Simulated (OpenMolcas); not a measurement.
# V²⁺: multiconfigurational calculation

- system: V²⁺, among 4 point charges of −2.5 e at 1.95 Å, tetrahedron (Td), whose field is part of the energies.
- method: state-averaged CASSCF, active space 3 electrons in the shell 3d, basis ANO-RCC-VDZP, DKH2 scalar Hamiltonian, spin-orbit coupling by RASSI with atomic mean-field integrals (OpenMolcas)

**Summary**

```tsv
quantity	value
outcome	converged
energy of the lowest spin-free term	−952.87632 hartree
energy of the lowest spin-orbit level	−952.87700 hartree
largest spread among components of a term	0.0 cm⁻¹
hardware	1 CPU thread, shared host
wall time	18 s
```

**Notes**

Without dynamic correlation the splittings between terms come out too large, often by 20 to 50 %. To bear in mind: point charges lack covalency, field too small at true ligand charges.

**Input**
```
&GATEWAY
Coord
1

V 0.0 0.0 0.0
Basis=ANO-RCC-VDZP
Group=NoSym
NoMove
AngMom=0.0 0.0 0.0
AMFI
XField
4 Angstrom 0
1.125833 1.125833 1.125833 -2.500000
1.125833 -1.125833 -1.125833 -2.500000
-1.125833 1.125833 -1.125833 -2.500000
-1.125833 -1.125833 1.125833 -2.500000
&SEWARD
&RASSCF
FileOrb=start.orb
Symmetry=1
Spin=4
nActEl=3 0 0
Inactive=9
Ras2=5
CIRoot=10 10 1
SDav=10
CIMx=300
Iter=120 100
PrWF=0.3
OrbListing=Nothing
MaxOrb=0
SupSym
1
10 10 11 12 13 14 23 24 25 26 27
>>> COPY $Project.JobIph JOB001
&RASSCF
FileOrb=start.orb
Symmetry=1
Spin=2
nActEl=3 0 0
Inactive=9
Ras2=5
CIRoot=40 40 1
SDav=40
CIMx=300
Iter=120 100
PrWF=0.3
OrbListing=Nothing
MaxOrb=0
SupSym
1
10 10 11 12 13 14 23 24 25 26 27
>>> COPY $Project.JobIph JOB002
&RASSI
NrOfJobIphs=2 10 40
1 2 3 4 5 6 7 8 9 10
1 2 3 4 5 6 7 8 9 10 11 12 13 14 15 16 17 18 19 20 21 22 23 24 25 26 27
28 29 30 31 32 33 34 35 36 37 38 39 40
IphNames
JOB001
JOB002
EJob
SpinOrbit
DIPRint=1.0
SOCoupling=1000.0
Subsets=2
Property=9
'ANGMOM' 1 'ANGMOM' 2 'ANGMOM' 3 'MLTPL  1' 1 'MLTPL  1' 2 'MLTPL  1' 3
'AMFI' 1 'AMFI' 2 'AMFI' 3
SOProperty=3
'ANGMOM' 1 'ANGMOM' 2 'ANGMOM' 3
```

The file start.orb holds starting orbitals from an earlier step. A driver script formed the levels outside the program, from RASSI's spin-orbit matrix and the active-space energies, averaged over the components of each term or state.

**Output (extracts)**
```
--- SEWARD ---
Basis set label: V.ANO-RCC...5S4P2D1F.

      Electronic valence basis set:
      ------------------
      Associated Effective Charge  23.000000 au
      Associated Actual Charge     23.000000 au
      Nuclear Model: Point charge

      Shell  nPrim  nBasis  Cartesian Spherical Contaminant
         s      21       5        X
         p      15       4        X
         d      10       2                 X
         f       6       1                 X
                  Relativistic Douglas-Kroll-Hess integrals:
                    - DKH order of Hamiltonian: 2
                    - DKH order of Properties : 0
                  Atomic mean-field integrals
--- RASSCF ---
Wave function specifications:
      -----------------------------

      Number of closed shell electrons          18
      Number of electrons in active shells       3
      Max number of holes in RAS1 space          0
      Max nr of electrons in RAS3 space          0
      Number of inactive orbitals                9
      Number of active orbitals                  5
      Number of secondary orbitals              20
      Spin quantum number                      1.5
      State symmetry                             1
Orbital specifications:
      -----------------------

      Symmetry species                           1
                                                 a
      Frozen orbitals                            0
      Inactive orbitals                          9
      Active orbitals                            5
      RAS1 orbitals                              0
      RAS2 orbitals                              5
      RAS3 orbitals                              0
      Secondary orbitals                        20
      Deleted orbitals                           0
      Number of basis functions                 34
      Number of CSFs                            10
      Number of root(s) required                10
      Iter CI   SX   CI       RASSCF       Energy    max ROT     max BLB   max BLB  Level Ln srch  Step   QN
          iter iter root      energy       change     param      element    value   shift minimum  type update
 Nr of preliminary CI iterations:   1
        1   1    6    0  -952.80459115    0.00E+00  -1.64E-01*   8  21 1 -1.23E-01*  0.00   0.00    SX    NO
        2   1    6    0  -952.82453583   -1.99E-02*  1.15E-01*   9  22 1  1.19E-01*  0.10   0.00    SX    NO
        3   1    6    0  -952.83053917   -6.00E-03* -8.38E-02    9  22 1 -8.18E-02*  0.00   0.00    SX    NO
        4   1    6    0  -952.83308731   -2.55E-03*  6.91E-02    9  22 1  6.77E-02*  0.07   0.00    SX    NO
        5   1    5    0  -952.83483163   -1.74E-03*  2.74E-02    9  22 1 -5.45E-02*  0.00   0.55    LS   YES
        6   1    5    0  -952.83826911   -3.44E-03* -3.81E-03    9  22 1 -5.59E-03*  0.02   1.13    QN   YES
        7   1    3    0  -952.83831322   -4.41E-05*  1.21E-05    7  20 1  5.66E-05   0.03   1.00    QN   YES
        8   1    3    0  -952.83831323   -2.90E-09  -4.89E-06    9  22 1  7.51E-06   0.03   1.19    QN   YES
      Convergence after  8 iterations
        9   1    3    0  -952.83831323   -8.71E-11  -4.89E-06    6  15 1 -1.57E-07   0.03   1.19    QN   YES
      Natural orbitals and occupation numbers for root  1
      sym 1:   0.934572   0.065428   1.000000   0.065428   0.934572
      Natural orbitals and occupation numbers for root  2
      sym 1:   0.017143   0.982857   1.000000   0.017143   0.982857
      Natural orbitals and occupation numbers for root  3
      sym 1:   0.037071   0.037071   1.000000   0.962929   0.962929
::    RASSCF root number  1 Total energy:   -952.87631649
::    RASSCF root number  2 Total energy:   -952.87631649
::    RASSCF root number  3 Total energy:   -952.87631649
::    RASSCF root number  4 Total energy:   -952.85205420
::    RASSCF root number  5 Total energy:   -952.85205420
::    RASSCF root number  6 Total energy:   -952.85205420
::    RASSCF root number  7 Total energy:   -952.82066363
::    RASSCF root number  8 Total energy:   -952.79245218
::    RASSCF root number  9 Total energy:   -952.79245218
::    RASSCF root number 10 Total energy:   -952.79245218
--- RASSCF ---
Wave function specifications:
      -----------------------------

      Number of closed shell electrons          18
      Number of electrons in active shells       3
      Max number of holes in RAS1 space          0
      Max nr of electrons in RAS3 space          0
      Number of inactive orbitals                9
      Number of active orbitals                  5
      Number of secondary orbitals              20
      Spin quantum number                      0.5
      State symmetry                             1
Orbital specifications:
      -----------------------

      Symmetry species                           1
                                                 a
      Frozen orbitals                            0
      Inactive orbitals                          9
      Active orbitals                            5
      RAS1 orbitals                              0
      RAS2 orbitals                              5
      RAS3 orbitals                              0
      Secondary orbitals                        20
      Deleted orbitals                           0
      Number of basis functions                 34
      Number of CSFs                            40
      Number of root(s) required                40
      Iter CI   SX   CI       RASSCF       Energy    max ROT     max BLB   max BLB  Level Ln srch  Step   QN
          iter iter root      energy       change     param      element    value   shift minimum  type update
 Nr of preliminary CI iterations:   1
        1   1    4    0  -952.74530026    0.00E+00   3.16E-02   10  23 1 -1.07E-02*  0.02   0.00    SX    NO
        2   1    5    0  -952.74594825   -6.48E-04* -2.48E-02    9  22 1 -2.64E-02*  0.00   0.00    SX    NO
        3   1    5    0  -952.74606869   -1.20E-04* -2.45E-02    9  22 1  2.05E-02*  0.01   0.00    SX    NO
        4   1    5    0  -952.74614064   -7.20E-05* -2.24E-02    9  22 1 -1.94E-02*  0.00   0.00    SX    NO
        5   1    5    0  -952.74621623   -7.56E-05* -1.03E-02    9  22 1  1.79E-02*  0.01   0.52    LS   YES
        6   1    4    0  -952.74660753   -3.91E-04* -3.93E-04    9  22 1  8.05E-04*  0.00   1.04    QN   YES
        7   1    3    0  -952.74660822   -6.87E-07* -5.12E-06    9  22 1  5.56E-06   0.00   1.00    QN   YES
        8   1    3    0  -952.74660822   -7.63E-11  -7.12E-07    9  22 1  1.26E-06   0.00   1.10    QN   YES
      Convergence after  8 iterations
        9   1    3    0  -952.74660822   -6.82E-13  -7.12E-07    6  15 1 -4.99E-08   0.00   1.10    QN   YES
      Natural orbitals and occupation numbers for root  1
      sym 1:   0.066723   1.869215   0.028976   0.047204   0.987881
      Natural orbitals and occupation numbers for root  2
      sym 1:   0.066293   0.028546   0.987881   0.048065   1.869215
      Natural orbitals and occupation numbers for root  3
      sym 1:   0.137403   1.503487   0.146971   0.860152   0.351987
::    RASSCF root number  1 Total energy:   -952.82930182
::    RASSCF root number  2 Total energy:   -952.82930182
::    RASSCF root number  3 Total energy:   -952.80956633
::    RASSCF root number  4 Total energy:   -952.80956633
::    RASSCF root number  5 Total energy:   -952.80956633
::    RASSCF root number  6 Total energy:   -952.80690653
::    RASSCF root number  7 Total energy:   -952.80690653
::    RASSCF root number  8 Total energy:   -952.80690653
::    RASSCF root number  9 Total energy:   -952.78927388
::    RASSCF root number 10 Total energy:   -952.78927388
::    RASSCF root number 11 Total energy:   -952.78927388
::    RASSCF root number 12 Total energy:   -952.78520704
::    RASSCF root number 13 Total energy:   -952.77799399
::    RASSCF root number 14 Total energy:   -952.77799399
::    RASSCF root number 15 Total energy:   -952.77799399
::    RASSCF root number 16 Total energy:   -952.76977159
::    RASSCF root number 17 Total energy:   -952.76977159
::    RASSCF root number 18 Total energy:   -952.76977159
::    RASSCF root number 19 Total energy:   -952.76115479
::    RASSCF root number 20 Total energy:   -952.76115479
::    RASSCF root number 21 Total energy:   -952.74989599
::    RASSCF root number 22 Total energy:   -952.74989599
::    RASSCF root number 23 Total energy:   -952.74989599
::    RASSCF root number 24 Total energy:   -952.74702589
::    RASSCF root number 25 Total energy:   -952.74702589
::    RASSCF root number 26 Total energy:   -952.74702589
::    RASSCF root number 27 Total energy:   -952.74405877
::    RASSCF root number 28 Total energy:   -952.74405877
::    RASSCF root number 29 Total energy:   -952.71421249
::    RASSCF root number 30 Total energy:   -952.71421249
--- RASSI ---
SPIN-FREE ENERGIES:
  (Shifted by EMIN (a.u.) =       -952.8763164931)

 SF State       Relative EMIN(au)   Rel lowest level(eV)    D:o, cm**(-1)      L_eff

     1             0.0000000000        0.0000000000              0.0000         3.0
     2             0.0000000000        0.0000000000              0.0000         3.0
     3             0.0000000000        0.0000000000              0.0000         3.0
     4             0.0242622885        0.6602105028           5324.9568         3.0
     5             0.0242622885        0.6602105028           5324.9568         3.0
     6             0.0242622885        0.6602105028           5324.9568         3.0
    11             0.0470146771        1.2793345380          10318.5289         3.9
    12             0.0470146771        1.2793345380          10318.5289         3.9
     7             0.0556528666        1.5143916485          12214.3924         3.0
    13             0.0667501589        1.8163643547          14649.9665         3.8
    14             0.0667501589        1.8163643547          14649.9665         3.8
    15             0.0667501589        1.8163643547          14649.9665         3.8
    16             0.0694099662        1.8887413985          15233.7267         4.4
    17             0.0694099662        1.8887413985          15233.7267         4.4
    18             0.0694099662        1.8887413985          15233.7267         4.4
    10             0.0838643138        2.2820642360          18406.0894         1.0
     9             0.0838643138        2.2820642360          18406.0894         1.0
     8             0.0838643138        2.2820642360          18406.0894         1.0
    19             0.0870426123        2.3685501443          19103.6453         2.9
    20             0.0870426123        2.3685501443          19103.6453         2.9
    21             0.0870426123        2.3685501443          19103.6453         2.9
    22             0.0911094546        2.4792145605          19996.2140         4.0
    23             0.0983224983        2.6754914769          21579.2941         4.3
    24             0.0983224983        2.6754914769          21579.2941         4.3
    25             0.0983224983        2.6754914769          21579.2941         4.3
    26             0.1065449074        2.8992346266          23383.9043         4.6
    27             0.1065449074        2.8992346266          23383.9043         4.6
    28             0.1065449074        2.8992346266          23383.9043         4.6
    29             0.1151617002        3.1337095055          25275.0717         4.1
    30             0.1151617002        3.1337095055          25275.0717         4.1
    31             0.1264204989        3.4400770247          27746.0924         3.2
    32             0.1264204989        3.4400770247          27746.0924         3.2
    33             0.1264204989        3.4400770247          27746.0924         3.2
    34             0.1292906033        3.5181765444          28376.0075         4.2
    35             0.1292906033        3.5181765444          28376.0075         4.2
    36             0.1292906033        3.5181765444          28376.0075         4.2
    37             0.1322577204        3.5989159130          29027.2144         3.4
    38             0.1322577204        3.5989159130          29027.2144         3.4
    39             0.1621040015        4.4110745980          35577.7160         2.9
    40             0.1621040015        4.4110745980          35577.7160         2.9
Eigenvalues of complex Hamiltonian:
   -----------------------------------
  (Shifted by EMIN (a.u.) =       -952.8763164931)

 SO State       Relative EMIN(au)   Rel lowest level(eV)    D:o, cm**(-1)     J-value

     1            -0.0006819544        0.0000000000              0.0000         2.2
     2            -0.0006819544        0.0000000000              0.0000         2.2
     3            -0.0006819544        0.0000000000              0.0000         2.2
     4            -0.0006819544        0.0000000000              0.0000         2.2
     5            -0.0006245612        0.0015617496             12.5964         2.3
     6            -0.0006245612        0.0015617496             12.5964         2.3
     7             0.0003647232        0.0284815481            229.7192         3.0
     8             0.0003647232        0.0284815481            229.7192         2.9
     9             0.0003647232        0.0284815481            229.7192         2.9
    10             0.0003647232        0.0284815481            229.7192         3.1
    11             0.0009890621        0.0454706740            366.7457         3.4
    12             0.0009890621        0.0454706740            366.7457         3.4
    13             0.0238960957        0.6688028153           5394.2585         2.5
    14             0.0238960957        0.6688028153           5394.2585         2.5
    15             0.0240753265        0.6736799321           5433.5951         2.7
    16             0.0240753265        0.6736799321           5433.5951         2.6
    17             0.0240753265        0.6736799321           5433.5951         2.7
    18             0.0240753265        0.6736799321           5433.5951         2.7
    19             0.0244741582        0.6845326961           5521.1285         2.9
    20             0.0244741582        0.6845326961           5521.1285         2.9
    21             0.0245058142        0.6853940991           5528.0762         3.0
    22             0.0245058142        0.6853940991           5528.0762         3.2
    23             0.0245058142        0.6853940991           5528.0762         3.0
    24             0.0245058142        0.6853940991           5528.0762         2.7
    25             0.0469903923        1.2972306403          10462.8707         2.9
    26             0.0469903923        1.2972306403          10462.8707         2.9
    27             0.0469903923        1.2972306403          10462.8707         3.5
    28             0.0469903923        1.2972306403          10462.8707         3.5
    29             0.0556494060        1.5328544067          12363.3046         2.6
    30             0.0556494060        1.5328544067          12363.3046         3.0
    31             0.0556494060        1.5328544067          12363.3046         3.0
    32             0.0556494060        1.5328544067          12363.3046         2.6
    33             0.0663142658        1.8230600242          14703.9707         2.8
    34             0.0663142658        1.8230600242          14703.9707         2.8
    35             0.0669368952        1.8400026337          14840.6221         3.1
    36             0.0669368952        1.8400026337          14840.6221         3.1
    37             0.0669368952        1.8400026337          14840.6221         3.4
    38             0.0669368952        1.8400026337          14840.6221         3.4
    39             0.0689448848        1.8946428135          15281.3249         3.5
    40             0.0689448848        1.8946428135          15281.3249         3.5
    41             0.0696986416        1.9151535805          15446.7554         3.0
Weights of the five most important spin-orbit-free states for each spin-orbit state.

 SO State  Total energy (au)           Spin-free states, spin, and weights
 -------------------------------------------------------------------------------------------------------
    1        -0.000682       3 1.5  0.4846    2 1.5  0.3303    1 1.5  0.1828    5 1.5  0.0009    6 1.5  0.0008
    2        -0.000682       3 1.5  0.4392    2 1.5  0.3760    1 1.5  0.1825    6 1.5  0.0010    5 1.5  0.0005
    3        -0.000682       1 1.5  0.4870    2 1.5  0.3071    3 1.5  0.2035    4 1.5  0.0010    6 1.5  0.0005
    4        -0.000682       1 1.5  0.4779    2 1.5  0.3168    3 1.5  0.2029    4 1.5  0.0010    5 1.5  0.0007
    5        -0.000625       3 1.5  0.3332    2 1.5  0.3332    1 1.5  0.3332    4 1.5  0.0001    6 1.5  0.0001
    6        -0.000625       3 1.5  0.3332    1 1.5  0.3332    2 1.5  0.3332    5 1.5  0.0001    4 1.5  0.0001
    7         0.000365       2 1.5  0.5467    1 1.5  0.3454    3 1.5  0.1067    4 1.5  0.0004    5 1.5  0.0004
    8         0.000365       3 1.5  0.5681    1 1.5  0.3169    2 1.5  0.1137    5 1.5  0.0004    6 1.5  0.0004
    9         0.000365       3 1.5  0.5750    1 1.5  0.2411    2 1.5  0.1826    5 1.5  0.0004    6 1.5  0.0004
   10         0.000365       2 1.5  0.4886    1 1.5  0.4282    3 1.5  0.0819    4 1.5  0.0004    6 1.5  0.0004
   11         0.000989       1 1.5  0.3332    3 1.5  0.3332    2 1.5  0.3332   22 0.5  0.0001    6 1.5  0.0001
   12         0.000989       1 1.5  0.3332    3 1.5  0.3332    2 1.5  0.3332   22 0.5  0.0001    4 1.5  0.0001
```

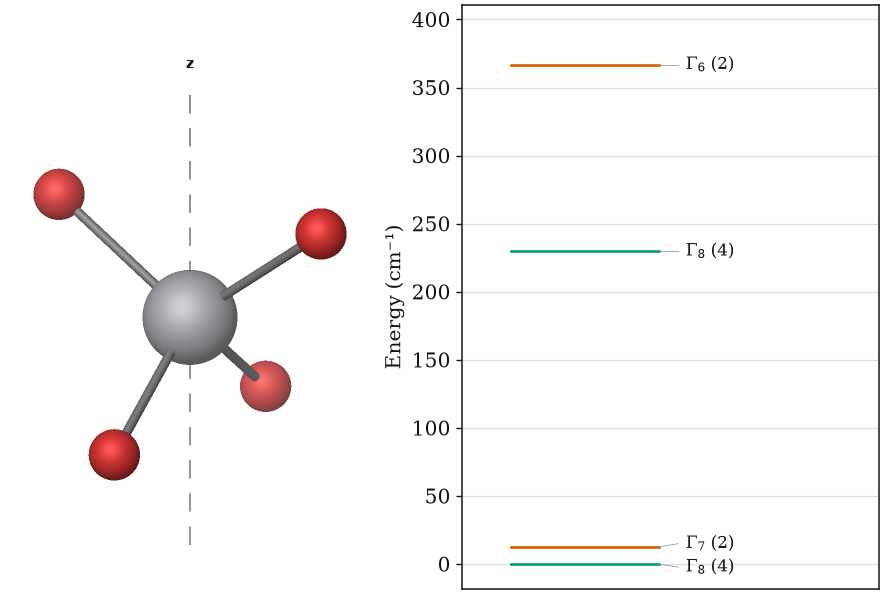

V²⁺ (3d³) among 4 point charges of −2.5 e at 1.95 Å, arranged as: tetrahedron (Td), with its levels. Labels give the representation in O, Td, D4 or D3 as the site allows (double group for half-integer spin) where it could be assigned and, in brackets, the degeneracy; spin-free states, where drawn, share the zero of the spin-orbit levels. The ground level is Γ₈, 4-fold degenerate, 100 % from states of spin multiplicity 4. The next level lies at 13 cm⁻¹ (Γ₇).
